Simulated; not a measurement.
**Run report: CrB, single-point calculation**

CrB (4 atoms in the cell), computed with DFT PBE, scalar-relativistic, plane waves, PAW, no spin polarisation.

The structure derives from an entry of the Crystallography Open Database. It belongs to a series of runs on one base structure; here: bands on a fine mesh, Fermi surface. Figures and captions count atoms from 1; the log counts them from 0 in places.

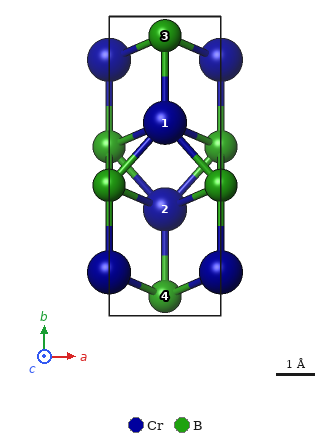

**Figure 1.** The input geometry (ball-and-stick view of the cell 2 times as large as that of the calculation, set on its symmetry axes, along the c axis; atoms are numbered from 1 in the order of the input). An atom can appear more than once, as a periodic image. Near neighbours in the periodic cell (some may lie outside the picture): Cr has 7 B at 2.17 to 2.29 Å; B has 2 B at 1.78 Å and 7 Cr at 2.17 to 2.29 Å.

Input
```yaml
crystal:
  lattice:
    - [1.4720400198, -3.9388104865, 0.0]
    - [1.4720400198, 3.9388104865, 0.0]
    - [0.0, 0.0, 2.9305270821]
  atoms:
    - { symbol: Cr, position: [0.8551004593, 0.1448995407, 0.75] }
    - { symbol: Cr, position: [0.1448995407, 0.8551004593, 0.25] }
    - { symbol: B, position: [0.5644285544, 0.4355714456, 0.75] }
    - { symbol: B, position: [0.4355714456, 0.5644285544, 0.25] }
basis:
  ecutwfc: 420
  ecutrho_ratio: 4
kpoints:
  mp_grid: { grid: [12, 12, 12] }
hamiltonian:
  xc: pbe
scf:
  occupations: { method: gaussian, width: 0.05 }
output:
  forces: true
  stress: true
  eigenvalues: true
  eigenstates:
    nscf_kmesh: { grid: [16, 16, 16] }
    de_dk: true
    e_range: [-2.5, 2.5]
  write_density: true
  write_potential: true
  elf: true
  volumetric_format: npy
```

Run on 4 threads of Arm Neoverse V2, 24 GiB of memory available, shared host.

Launch command:
```bash
dft run input.yaml --threads 4 --pin off --max-ram 9216MiB --backend cpu --events-out ev --progress --plain --runs-dir out
```

What the program printed
```
Engine: dft, aarch64-unknown-linux-gnu
Pseudopotentials: kind: paw
Pseudopotential: Cr, paw, valence charge 14, recommended cutoff 420 eV (normal), Cr.paw
Pseudopotential: B, paw, valence charge 3, recommended cutoff 420 eV (normal), B.paw
Functional definition: PBE
  parameter kappa = 0.804
  parameter beta = 0.06672455060314922
  exchange = pbe_x(kappa = kappa, mu = beta*pi^2/3)
  correlation = pbe_c(beta = beta)
Crystal: 4 atoms, lattice volume = 33.983 Å³
Basis set: ecut = 420 eV, 641 PW (Γ), exchange–correlation on 60×60×40 points (8 copies of the dense FFT grid, shifted against one another)
Bands: 21, of which v1, the nominal top of the filled ones, is band 17 counted from 1 (16 counted from 0)
Symmetry: 8 space group operations
Space group: Cmcm (ITA 63), of the structure as read, at distance tolerance 3.2e-5 Å
k-points: 301 of 1728
Non-local potential: Cr, projectors of the file, l = 0: 3, l = 1: 2, l = 2: 3, l = 3: 1
Non-local potential: B, projectors of the file, l = 0: 2, l = 1: 2, l = 2: 1
PAW form: soft (Blöchl's): semilocal exchange-correlation on the pseudo side does not see the compensation charge
PAW one-centre angular grid: Cr, 590 points (default); XC on 64 Gauss nodes
PAW one-centre angular grid: B, 110 points (default); XC on 64 Gauss nodes
Initial density: superposition of atomic densities (neutral atoms: chi_scale 0, normalization atom), corrected by the library's trained network
Initial wavefunctions: pseudopotential atomic-orbital guess
Functional: x = pbe(κ = 0.804, μ = 0.2195149727645171), c = pbe(β = 0.06672455060314922)
SCF iter   1: F=—  HF=-7069.425077 eV  |F-HF|=—  |Δ(HF+E_count)|=         —  Δρ=5.29e-3  dr2=4.30e-3  ethr=1.77e-3  ⟨swp⟩=4.3  Hψ=23827  notcnv=0
preconditioner: auto → Kerker (q_TF=auto, 2.729 Å⁻¹)  [metal: Δε(μ)=0.004 eV  Ē_g=5.433 eV  σ=0.050 eV  W_gap=0.04  n_scr=12 (ndim 8)  ℏωp=27.0 eV  f_vac=0.000  D(μ)=3.32/eV (n_scr^D=38)]
SCF iter   2: F=—  HF=-7069.424025 eV  |F-HF|=—  |Δ(HF+E_count)|=   1.05e-3  Δρ=2.22e-3  dr2=9.44e-4  ethr=1.26e-5  ⟨swp⟩=2.1  Hψ=10909  notcnv=0
SCF iter   3: F=—  HF=-7069.424033 eV  |F-HF|=—  |Δ(HF+E_count)|=   7.67e-6  Δρ=5.88e-4  dr2=1.10e-4  ethr=2.78e-6  ⟨swp⟩=2.6  Hψ=10073  notcnv=0
SCF iter   4: F=—  HF=-7069.424030 eV  |F-HF|=—  |Δ(HF+E_count)|=   2.49e-6  Δρ=1.02e-4  dr2=3.07e-6  ethr=3.25e-7  ⟨swp⟩=2.0  Hψ=8820  notcnv=0
SCF iter   5: F=—  HF=-7069.424084 eV  |F-HF|=—  |Δ(HF+E_count)|=   5.38e-5  Δρ=6.04e-5  dr2=1.11e-6  ethr=9.02e-9  ⟨swp⟩=2.0  Hψ=10154  notcnv=0
SCF iter   6: F=—  HF=-7069.424084 eV  |F-HF|=—  |Δ(HF+E_count)|=   2.93e-7  Δρ=9.33e-6  dr2=2.60e-8  ethr=3.27e-9  ⟨swp⟩=2.4  Hψ=9521  notcnv=0
SCF iter   7: F=—  HF=-7069.424084 eV  |F-HF|=—  |Δ(HF+E_count)|=   2.68e-9  Δρ=2.34e-6  dr2=1.02e-9  ethr=7.64e-11  ⟨swp⟩=2.0  Hψ=8811  notcnv=0
SCF iter   8: F=—  HF=-7069.424084 eV  |F-HF|=—  |Δ(HF+E_count)|=  1.40e-10  Δρ=4.55e-7  dr2=3.17e-11  ethr=3.00e-12  ⟨swp⟩=2.1  Hψ=8872  notcnv=0
SCF iter   9: F=-7069.424084 eV  HF=-7069.424084 eV  |F-HF|=0.00e0  |Δ(HF+E_count)|=  7.28e-12  Δρ=1.18e-7  dr2=3.65e-12  ethr=1.00e-12  ⟨swp⟩=5.4  Hψ=24701  notcnv=0
SCF 1 converged in 9 iterations: F = -7069.424084 eV  dr2 = 3.65e-12
  greatest PAW one-centre occupation: 1.000 electrons in one spin orbital (limit 2), on the Cr atom at site 1 (counted from 0), in its partial waves of l = 0
```

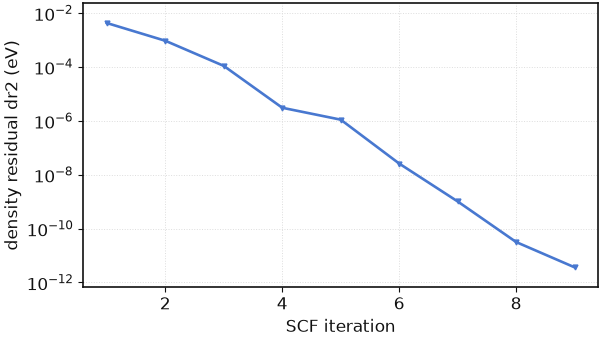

**Figure 2.** Convergence of the self-consistent field: density residual dr2 against the SCF iteration. The residual falls at every step.

```
NSCF: frozen V_eff on 657 k-points
SCF converged after 9 iterations
Free energy (F): -7069.424084 eV
Harris-Foulkes:  -7069.424084 eV  (|F-HF|=0.00e0)
Internal energy: -7069.420034 eV  (E = F + TS)
E sigma→0 (E₀):  -7069.422059 eV
Entropy (-TS):   -0.004050 eV (-1.013 meV/atom)
Fermi energy:    17.874478 eV
--- Per-component energies (eV) ---
  E_band       = -279.314190
  E_kinetic    = 788.288058
  E_local      = -2660.656706  (includes V_loc(G=0)·N_el)
  E_nonlocal   = 178.172071
  E_hartree    = 1167.411490
  E_xc         = -347.053923
  E_vxc        = -437.319887  (∫ρ·V_xc dr)
  E_paw        = -2546.267099  (= ΣΔE_a)
  E_vpaw       = -482.621509  (= ΣTr[D̂ρ^β])
  E_aug_tail   = 0.000740  (compensation charges beyond the density's cutoff)
  E_ewald      = -3649.314665
  E_smearing   = -0.004050  (= −TS)
  E_closure    = -0.000000  (closes the sum)
  Σ components = -7069.424084   (vs F -7069.424084, Δ=0.00e0)
--- Forces (eV/Å), atoms counted from 1 ---
  atom   1  Cr     0.00000000    -0.00299981     0.00000000
  atom   2  Cr     0.00000000     0.00299981     0.00000000
  atom   3  B      0.00000000     0.00048763     0.00000000
  atom   4  B      0.00000000    -0.00048763     0.00000000
  max |Σ_I F_I| component: 4.88e-19 eV/Å
--- Stress (GPa, compression-positive) ---
       -5.047257       0.000000       0.000000
        0.000000      -4.997832       0.000000
        0.000000       0.000000      -5.063582
  P = ⅓ Tr σ = -5.0362 GPa (-50.362 kbar)
--- Band table (eV; the first three rows and the last of 301) ---
  k-point 0: bands = ["-54.1435", "-54.0359", "-25.6586", "-25.4929", "-25.4874", "-25.3737", "-25.2835", "-25.2601", "4.6316", "10.7789", "13.9169", "14.3007", "14.5774", "14.6402", "16.1031", "17.1043", "17.6026", "17.7278", "18.2210", "18.4991", "18.9871"]
  k-point 1: bands = ["-54.1409", "-54.0370", "-25.6515", "-25.4991", "-25.4845", "-25.3746", "-25.2958", "-25.2652", "4.7362", "10.8666", "13.6762", "13.9805", "14.5264", "15.0148", "16.0187", "16.9032", "17.6935", "17.7433", "18.2444", "18.4928", "19.0431"]
  k-point 2: bands = ["-54.1334", "-54.0402", "-25.6311", "-25.5155", "-25.4762", "-25.3777", "-25.3298", "-25.2808", "5.0456", "11.1003", "12.7220", "14.1574", "14.4067", "15.3019", "15.7750", "16.4073", "17.8326", "17.9281", "18.3156", "18.4890", "19.1930"]
  k-point 300: bands = ["-54.0780", "-54.0780", "-25.6862", "-25.6862", "-25.4167", "-25.4167", "-25.2835", "-25.2835", "8.3868", "8.3868", "12.7114", "12.7114", "15.3695", "15.3695", "15.8998", "15.8998", "17.2274", "17.2274", "18.2436", "18.2436", "19.2035"]
--- Fermi surface from the table of eigenstates, both spin states counted (twice the sheets' area in a run without spin) ---
  How far the three rows differ hints at the mesh's error and does not bound it.
  reading                E - E_F (eV)   area (Å⁻²)  resistivity times mean free path along x, y, z (Ω·m²), under one mean free path over the surface
  by tetrahedra                0.0017       45.436  1.0281e-15  7.2220e-16  4.7588e-16
  by the states' slopes       -0.0013       44.137  1.0412e-15  7.7160e-16  4.8199e-16
  on every second point        0.0068       43.853  1.1994e-15  7.0319e-16  4.8840e-16
```

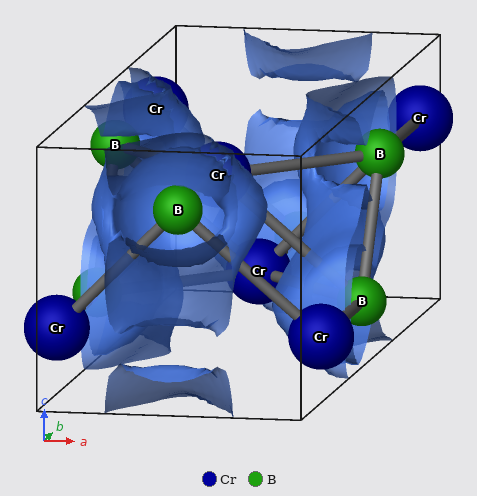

**Figure 3.** Isosurface of the ELF at 0.6 (blue), seen slightly off an axis. Core shells and regions of very low density are left out. Sticks mark near contacts. The outline is the cell set on symmetry axes. Cr–B (2.17 Å): the ELF is about 0.30 at the midpoint. Core electrons are frozen (PAW), so the fields are smoothed inside the atomic spheres.

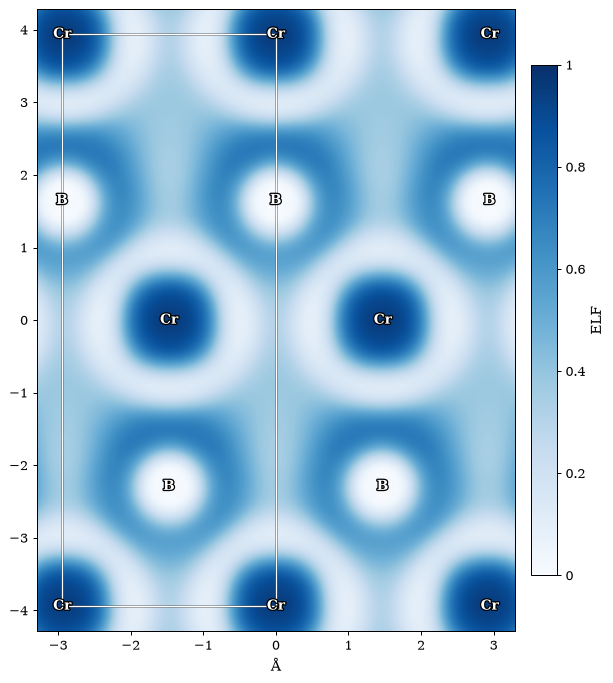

**Figure 4.** Electron localisation function on the (001) plane of the conventional cell. Atoms in the plane: Cr and B. Cr–B (2.29 Å): the ELF is about 0.30 at the midpoint. The strong features right at Cr lie inside the PAW spheres (semicore, d or f shells) and say nothing about bonding.

Summary

- outcome: converged
- space group (tolerance 0.01 Å): Cmcm (63)
- electrons treated: 34
- free energy: −7069.4241 eV
- Fermi energy: 17.874 eV
- gap on the k-point mesh: none (metallic)
- pressure: −5.04 GPa
- largest force (length of the vector): 0.003 eV/Å
- wall time: 6 s (CPU time 23 s)
- peak memory: 0.57 GiB

Remarks

The run has no spin polarisation, so a magnetic state may lie lower. The cell is under a tension of 5.0 GPa at this level, so it is not at its equilibrium volume.
